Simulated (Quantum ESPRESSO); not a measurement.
# Bilayer T-ZrS2: surface electronic structure, part 2 of 5

Aim: the bands that angle-resolved photoemission would see on bilayer T-ZrS2, and the vacuum level.

Quantum ESPRESSO 7.5; DFT, PBEsol, plane waves, ultrasoft GBRV pseudopotentials, scalar-relativistic (the session's first sound run).

So far, gap on the k-mesh (eV): step 2 (relaxing the atoms) 0.968.

**3. Self-consistent run**

The self-consistent run comes first.

scf.in reads:

```
&control
  calculation = 'scf'
  prefix = 'pes'
  outdir = './tmp'
  pseudo_dir = './pp'
  tprnfor = .true.
/
&system
  ibrav = 0
  nat = 6
  ntyp = 2
  ecutwfc = 40.0
  ecutrho = 200.0
  occupations = 'smearing'
  nbnd = 33
  smearing = 'fd'
  degauss = 0.00147
/
&electrons
  conv_thr = 3.6e-08
  mixing_beta = 0.3
  electron_maxstep = 120
  mixing_mode = 'local-TF'
/
ATOMIC_SPECIES
S 32.0600 s_pbesol_v1.4.uspp.F.UPF
Zr 91.2240 zr_pbesol_v1.uspp.F.UPF
CELL_PARAMETERS angstrom
 3.629999010 0.000000000 0.000000000
 -1.814999510 3.143669900 0.000000000
 0.000000000 0.000000000 23.765639840
ATOMIC_POSITIONS crystal
S 0.333333330 0.666666670 0.677352360
Zr 0.000000000 0.000000000 0.616735210
S 0.666666670 0.333333330 0.556102420
S 0.333333330 0.666666670 0.443897580
Zr 0.000000000 0.000000000 0.383264790
S 0.666666670 0.333333330 0.322647640
K_POINTS automatic
12 12 1 0 0 0
```

Started as:

```
OMP_NUM_THREADS=1 mpirun -n 4 pw.x -nk 4 -in scf.in > scf.out
```

The log of the run:

```text
[banner, memory and clock lines left out]
Program PWSCF v.7.5 starts

          URL

     Message from routine setup:
     using ibrav=0 with symmetry is DISCOURAGED, use correct ibrav instead

     G-vector sticks info

     bravais-lattice index     =            0
     lattice parameter (alat)  =       6.8597  a.u.
     unit-cell volume          =    1830.1621 (a.u.)^3
     number of atoms/cell      =            6
     number of atomic types    =            2
     number of electrons       =        48.00
     number of Kohn-Sham states=           33
     kinetic-energy cutoff     =      40.0000  Ry
     charge density cutoff     =     200.0000  Ry
     scf convergence threshold =      3.6E-08
     mixing beta               =       0.3000
     number of iterations used =            8  local-TF  mixing
     Exchange-correlation= SLA  PW   PSX  PSC
                           (   1   4  10   8   0   0   0)

     celldm(1)=   6.859704  celldm(2)=   0.000000  celldm(3)=   0.000000
     celldm(4)=   0.000000  celldm(5)=   0.000000  celldm(6)=   0.000000

     crystal axes: (cart. coord. in units of alat)
               a(1) = (   1.000000   0.000000   0.000000 )
               a(2) = (  -0.500000   0.866025   0.000000 )
               a(3) = (   0.000000   0.000000   6.547010 )

     reciprocal axes: (cart. coord. in units 2 pi/alat)
               b(1) = (  1.000000  0.577351 -0.000000 )
               b(2) = (  0.000000  1.154701  0.000000 )
               b(3) = (  0.000000 -0.000000  0.152741 )

     PseudoPot. # 1 for S  read from file:
     ./pp/s_pbesol_v1.4.uspp.F.UPF
     Pseudo is Ultrasoft + core correction, Zval =  6.0
     Generated by new atomic code, or converted to UPF format
     Using radial grid of  907 points,  6 beta functions with:
                l(1) =   0
                l(2) =   0
                l(3) =   1
                l(4) =   1
                l(5) =   2
                l(6) =   2
     Q(r) pseudized with  8 coefficients,  rinner =    1.300   1.300   1.300
                                                       1.300   1.300

     PseudoPot. # 2 for Zr read from file:
     ./pp/zr_pbesol_v1.uspp.F.UPF
     Pseudo is Ultrasoft + core correction, Zval = 12.0
     Generated by new atomic code, or converted to UPF format
     Using radial grid of  887 points,  6 beta functions with:
                l(1) =   0
                l(2) =   0
                l(3) =   1
                l(4) =   1
                l(5) =   2
                l(6) =   2
     Q(r) pseudized with  6 coefficients,  rinner =    1.200   1.200   1.200
                                                       1.200   1.200

     atomic species   valence    mass     pseudopotential
     S                 6.00    32.06000     S ( 1.00)
     Zr               12.00    91.22400     Zr( 1.00)

     12 Sym. Ops., with inversion, found

   Cartesian axes

     site n.     atom                  positions (alat units)
         1        S      tau(   1) = (  -0.0000000   0.5773500   4.4346327  )
         2        Zr     tau(   2) = (   0.0000000   0.0000000   4.0377716  )
         3        S      tau(   3) = (   0.5000000   0.2886750   3.6408081  )
         4        S      tau(   4) = (  -0.0000000   0.5773500   2.9062019  )
         5        Zr     tau(   5) = (   0.0000000   0.0000000   2.5092384  )
         6        S      tau(   6) = (   0.5000000   0.2886750   2.1123773  )

     number of k points=    19  Fermi-Dirac smearing, width (Ry)=  0.0015
                       cart. coord. in units 2pi/alat
        k(    1) = (   0.0000000   0.0000000   0.0000000), wk =   0.0138889
        k(    2) = (   0.0000000   0.0962251   0.0000000), wk =   0.0833333
        k(    3) = (   0.0000000   0.1924502   0.0000000), wk =   0.0833333
        k(    4) = (   0.0000000   0.2886753   0.0000000), wk =   0.0833333
        k(    5) = (   0.0000000   0.3849004   0.0000000), wk =   0.0833333
        k(    6) = (   0.0000000   0.4811254   0.0000000), wk =   0.0833333
        k(    7) = (   0.0000000  -0.5773505   0.0000000), wk =   0.0416667
        k(    8) = (   0.0833333   0.1443376   0.0000000), wk =   0.0833333
        k(    9) = (   0.0833333   0.2405627   0.0000000), wk =   0.1666667
        k(   10) = (   0.0833333   0.3367878   0.0000000), wk =   0.1666667
        k(   11) = (   0.0833333   0.4330129   0.0000000), wk =   0.1666667
        k(   12) = (   0.0833333   0.5292380   0.0000000), wk =   0.1666667
        k(   13) = (   0.1666667   0.2886753   0.0000000), wk =   0.0833333
        k(   14) = (   0.1666667   0.3849004   0.0000000), wk =   0.1666667
        k(   15) = (   0.1666667   0.4811254   0.0000000), wk =   0.1666667
        k(   16) = (   0.1666667   0.5773505   0.0000000), wk =   0.0833333
        k(   17) = (   0.2500000   0.4330129   0.0000000), wk =   0.0833333
        k(   18) = (   0.2500000   0.5292380   0.0000000), wk =   0.1666667
        k(   19) = (   0.3333333   0.5773505   0.0000000), wk =   0.0277778

     Dense  grid:    87575 G-vectors     FFT dimensions: (  32,  32, 216)

     Smooth grid:    62575 G-vectors     FFT dimensions: (  27,  27, 192)

     Initial potential from superposition of free atoms

     starting charge      47.9959, renormalised to      48.0000

     negative rho (up, down):  1.189E-01 0.000E+00
     Starting wfcs are   42 randomized atomic wfcs

     per-process dynamical memory:    83.8 Mb

     Self-consistent Calculation

     iteration #  1     ecut=    40.00 Ry     beta= 0.30
     Davidson diagonalization with overlap
     ethr =  1.00E-02,  avg # of iterations =  2.9

     Threshold (ethr) on eigenvalues was too large:
     Diagonalizing with lowered threshold

     Davidson diagonalization with overlap
     ethr =  6.84E-04,  avg # of iterations =  1.6

     negative rho (up, down):  1.186E-01 0.000E+00

     total energy              =    -295.04722371 Ry
     estimated scf accuracy    <       0.33697995 Ry

     iteration #  2     ecut=    40.00 Ry     beta= 0.30
     Davidson diagonalization with overlap
     ethr =  7.02E-04,  avg # of iterations =  1.0

     negative rho (up, down):  1.199E-01 0.000E+00

     total energy              =    -294.96319701 Ry
     estimated scf accuracy    <       0.19390261 Ry

     iteration #  3     ecut=    40.00 Ry     beta= 0.30
     Davidson diagonalization with overlap
     ethr =  4.04E-04,  avg # of iterations =  2.5

     negative rho (up, down):  1.222E-01 0.000E+00

     total energy              =    -294.99696634 Ry
     estimated scf accuracy    <       0.02097197 Ry

     iteration #  4     ecut=    40.00 Ry     beta= 0.30
[...]
estimated scf accuracy    <       0.00197071 Ry

     iteration #  8     ecut=    40.00 Ry     beta= 0.30
     Davidson diagonalization with overlap
     ethr =  4.11E-06,  avg # of iterations =  1.0

     negative rho (up, down):  1.235E-01 0.000E+00

     total energy              =    -294.99602501 Ry
     estimated scf accuracy    <       0.00171021 Ry

     iteration #  9     ecut=    40.00 Ry     beta= 0.30
     Davidson diagonalization with overlap
     ethr =  3.56E-06,  avg # of iterations =  2.0

     negative rho (up, down):  1.249E-01 0.000E+00

     total energy              =    -294.99629023 Ry
     estimated scf accuracy    <       0.00032303 Ry

     iteration # 10     ecut=    40.00 Ry     beta= 0.30
     Davidson diagonalization with overlap
     ethr =  6.73E-07,  avg # of iterations =  2.1

     negative rho (up, down):  1.250E-01 0.000E+00

     total energy              =    -294.99627317 Ry
     estimated scf accuracy    <       0.00022682 Ry

     iteration # 11     ecut=    40.00 Ry     beta= 0.30
     Davidson diagonalization with overlap
     ethr =  4.73E-07,  avg # of iterations =  2.0

     negative rho (up, down):  1.246E-01 0.000E+00

     total energy              =    -294.99630673 Ry
     estimated scf accuracy    <       0.00001725 Ry

     iteration # 12     ecut=    40.00 Ry     beta= 0.30
     Davidson diagonalization with overlap
     ethr =  3.59E-08,  avg # of iterations =  2.6

     negative rho (up, down):  1.240E-01 0.000E+00

     total energy              =    -294.99632090 Ry
     estimated scf accuracy    <       0.00000890 Ry

     iteration # 13     ecut=    40.00 Ry     beta= 0.30
     Davidson diagonalization with overlap
     ethr =  1.85E-08,  avg # of iterations =  2.2

     negative rho (up, down):  1.243E-01 0.000E+00

     total energy              =    -294.99632511 Ry
     estimated scf accuracy    <       0.00001113 Ry

     iteration # 14     ecut=    40.00 Ry     beta= 0.30
     Davidson diagonalization with overlap
     ethr =  1.85E-08,  avg # of iterations =  2.0

     negative rho (up, down):  1.242E-01 0.000E+00

     total energy              =    -294.99632626 Ry
     estimated scf accuracy    <       0.00000243 Ry

     iteration # 15     ecut=    40.00 Ry     beta= 0.30
     Davidson diagonalization with overlap
     ethr =  5.06E-09,  avg # of iterations =  2.0

     negative rho (up, down):  1.242E-01 0.000E+00

     total energy              =    -294.99632626 Ry
     estimated scf accuracy    <       0.00000071 Ry

     iteration # 16     ecut=    40.00 Ry     beta= 0.30
     Davidson diagonalization with overlap
     ethr =  1.47E-09,  avg # of iterations =  2.0

     negative rho (up, down):  1.243E-01 0.000E+00

     total energy              =    -294.99632651 Ry
     estimated scf accuracy    <       0.00000038 Ry

     iteration # 17     ecut=    40.00 Ry     beta= 0.30
     Davidson diagonalization with overlap
     ethr =  7.99E-10,  avg # of iterations =  2.0

     negative rho (up, down):  1.243E-01 0.000E+00

     End of self-consistent calculation

          k = 0.0000 0.0000 0.0000 (  7735 PWs)   bands (ev):

   -48.3757 -48.3757 -26.5010 -26.5001 -26.3282 -26.3282 -26.3282 -26.3282
   -12.4276 -12.1567 -11.1996 -10.8535  -4.0641  -3.2523  -2.4616  -2.4616
    -2.4197  -2.4197  -1.1000   0.0894   0.1929   0.1929   0.3300   0.3300
     1.9059   1.9059   1.9431   1.9431   2.8281   3.0440   5.4289   5.4290
     5.7847

          k = 0.0000 0.0962 0.0000 (  7738 PWs)   bands (ev):

   -48.3742 -48.3742 -26.4964 -26.4956 -26.3492 -26.3492 -26.3327 -26.3327
   -12.3515 -12.0814 -11.2025 -10.8726  -3.9790  -3.1956  -2.6437  -2.5227
    -2.4206  -2.3702  -0.8357  -0.3371  -0.1560  -0.0342   0.1233   0.1878
     1.9713   2.0257   2.1686   2.2107   2.9163   3.1872   5.0805   5.3666
     5.3773

          k = 0.0000 0.1925 0.0000 (  7788 PWs)   bands (ev):

   -48.3701 -48.3701 -26.4840 -26.4833 -26.4058 -26.4057 -26.3448 -26.3447
   -12.1393 -11.8734 -11.2081 -10.9231  -3.7673  -3.0895  -2.9501  -2.5814
    -2.3217  -2.2484  -1.2904  -1.1421  -0.4274  -0.3912  -0.2499   0.1961
     1.9075   1.9537   2.6946   2.7035   3.1615   3.4686   4.8679   4.9683
     5.2908

          k = 0.0000 0.2887 0.0000 (  7820 PWs)   bands (ev):

   -48.3644 -48.3644 -26.4845 -26.4843 -26.4644 -26.4638 -26.3612 -26.3612
   -11.8451 -11.5920 -11.1993 -10.9784  -3.6281  -3.1072  -2.9465  -2.6275
    -2.2360  -2.1848  -2.1300  -1.8453  -0.7194  -0.5272  -0.3953   0.0220
     1.7136   1.7462   3.1309   3.1851   3.4477   3.7083   4.9158   5.2850
     5.3521

          k = 0.0000 0.3849 0.0000 (  7822 PWs)   bands (ev):

[...]
5.9330

          k = 0.0000 0.4811 0.0000 (  7826 PWs)   bands (ev):

[...]
6.2317

          k = 0.0000-0.5774 0.0000 (  7850 PWs)   bands (ev):

[...]
6.2295

          k = 0.0833 0.1443 0.0000 (  7763 PWs)   bands (ev):

[...]
5.3338

          k = 0.0833 0.2406 0.0000 (  7796 PWs)   bands (ev):

[...]
5.2869

          k = 0.0833 0.3368 0.0000 (  7823 PWs)   bands (ev):

[...]
5.4684

          k = 0.0833 0.4330 0.0000 (  7837 PWs)   bands (ev):

[...]
6.0910

          k = 0.0833 0.5292 0.0000 (  7832 PWs)   bands (ev):

[...]
6.4223

          k = 0.1667 0.2887 0.0000 (  7823 PWs)   bands (ev):

[...]
5.3351

          k = 0.1667 0.3849 0.0000 (  7839 PWs)   bands (ev):

[...]
5.9396

          k = 0.1667 0.4811 0.0000 (  7839 PWs)   bands (ev):

[...]
6.4280

          k = 0.1667 0.5774 0.0000 (  7829 PWs)   bands (ev):

[...]
6.3290

          k = 0.2500 0.4330 0.0000 (  7831 PWs)   bands (ev):

[...]
6.3975

          k = 0.2500 0.5292 0.0000 (  7829 PWs)   bands (ev):

   -48.3510 -48.3510 -26.5745 -26.5744 -26.4859 -26.4858 -26.4258 -26.4254
   -11.1838 -11.1040 -10.9630 -10.9321  -3.5652  -3.5434  -3.2066  -3.0374
    -2.5877  -2.3837  -1.8428  -1.7733  -1.7310  -1.5002  -1.1041  -1.0307
     2.4793   2.5438   3.2658   3.4848   3.6926   3.7286   5.3237   5.5222
     6.0957

          k = 0.3333 0.5774 0.0000 (  7821 PWs)   bands (ev):

   -48.3502 -48.3502 -26.5365 -26.5365 -26.5362 -26.5362 -26.4237 -26.4233
   -11.0674 -11.0674 -10.9824 -10.9824  -3.3075  -3.3075  -3.1606  -3.0538
    -3.0538  -2.7964  -1.6789  -1.6789  -1.5776  -1.4608  -1.4608  -1.1044
     2.6333   2.7245   3.3611   3.3611   3.5937   3.5937   5.5923   5.5925
     6.0191

     the Fermi energy is     0.8057 ev

!    total energy              =    -294.99632654 Ry
     estimated scf accuracy    <       0.00000003 Ry
     smearing contrib. (-TS)   =      -0.00000000 Ry
     internal energy E=F+TS    =    -294.99632654 Ry

     The total energy is F=E-TS. E is the sum of the following terms:
     one-electron contribution =   -1759.88459568 Ry
     hartree contribution      =     884.67848955 Ry
     xc contribution           =     -68.83641472 Ry
     ewald contribution        =     649.04619431 Ry

     convergence has been achieved in  17 iterations

     negative rho (up, down):  1.243E-01 0.000E+00

     Forces acting on atoms (cartesian axes, Ry/au):

     atom    1 type  1   force =     0.00000000    0.00000000    0.00357305
     atom    2 type  2   force =    -0.00000000   -0.00000000    0.00314229
     atom    3 type  1   force =     0.00000000    0.00000000   -0.00016777
     atom    4 type  1   force =     0.00000000    0.00000000    0.00016777
     atom    5 type  2   force =     0.00000000   -0.00000000   -0.00314229
     atom    6 type  1   force =     0.00000000    0.00000000   -0.00357305

     Total force =     0.006733     Total SCF correction =     0.000531

     XML data file, charge density, pseudopotentials, collected wavefunctions

                                        0.00s GPU  (     296 calls)
```

Wall time 43 s (4 MPI ranks of Intel Xeon Platinum 8559C (Emerald Rapids), shared host); 2.8 min of CPU time.

Numbers from this step:

* free energy: -4013.6295 eV
* Fermi energy: 0.8057 eV
* gap on the k-mesh: 0.9756 eV

**4. Planar potential and vacuum level**

pp.x writes the bare plus Hartree potential and average.x takes its planar mean, whose flat part in the vacuum is the vacuum level.

pp.in reads:

```
&inputpp
  prefix = 'pes'
  outdir = './tmp'
  filplot = 'v.dat'
  plot_num = 11
/
```

average.in reads:

```
1
v.dat
1.0
400
3
3.779
```

Started as:

```
OMP_NUM_THREADS=1 pp.x -in pp.in > pp.out
OMP_NUM_THREADS=1 average.x < average.in > average.out
```

The log of the run:

```text
[banner, memory and clock lines left out]
Program POST-PROC v.7.5 starts

          URL

     ./tmp/pes.save/

     IMPORTANT: XC functional enforced from input :
     Exchange-correlation= PBESOL
                           (   1   4  10   8   0   0   0)
     Any further DFT definition will be discarded
     Please, verify this is what you really want

     G-vector sticks info

     negative rho (up, down):  1.243E-01 0.000E+00

     Calling punch_plot, plot_num =  11
     Writing data to file  v.dat
     Message from routine chdens:
     namelist plot not found or invalid, exiting
```

It took 3.6 s on 1 MPI rank.

Numbers from this step:

```yaml
ionisation_potential_upper_face: 6.359 eV
upper_vacuum_level_less_the_lowest_empty_level_kohn_sham_affinity: 5.383 eV
ionisation_potential_lower_face: 6.359 eV
```

The planar mean, electrostatic potential oscillates, so the rows of the table below give means over windows of 1.81 Å about each position, cut where the curve ends. Its maxima inside the range that stand out by 2 % of the span (Å: eV): 8.3: -5.83, 9.9: -5.88, 11.9: 5.21, 13.8: -5.88, 15.5: -5.83. Its minima: 7.7: -9.40, 9.1: -20.3, 10.5: -9.44, 13.3: -9.44, 14.7: -20.3, 16.0: -9.40.

From the valence-band maximum. Table of planar mean, electrostatic potential by z; means over each step:

| z (Å) | planar mean, electrostatic potential (eV) |
| --- | --- |
| 0.91 | 6.36 |
| 2.71 | 6.36 |
| 4.52 | 6.35 |
| 6.33 | 4.60 |
| 8.14 | -9.56 |
| 9.95 | -10.6 |
| 11.76 | 2.67 |
| 13.57 | -8.45 |
| 15.38 | -11.4 |
| 17.20 | 3.08 |
| 19.00 | 6.35 |
| 20.81 | 6.36 |
| 22.62 | 6.36 |

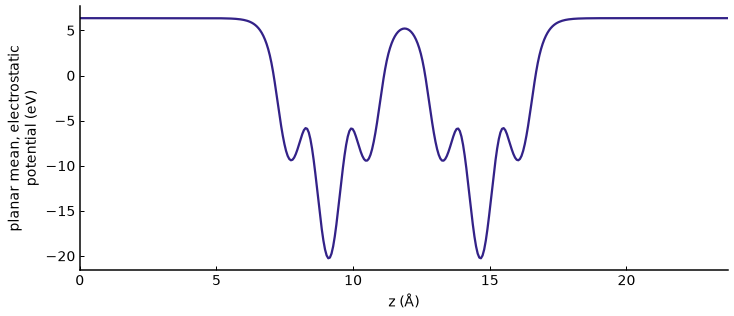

Planar mean, electrostatic potential against z.

(Part 2 of 5 ends here.)

[Logs are printed without paths, hosts, clocks, repeated set-up lines and the standing remarks that a program may print on its own settings, such as how far it seeks lower states.]

[Hosts, paths, dates, database ids (printed as entryN), source tags and the programs' standing remarks are cut or masked in the printed files.]

[Maps of the electrostatic potential energy from the unnamed code leave out the sawtooth potential of an applied field or a dipole correction, so their vacuum need not be flat; work functions include it.]
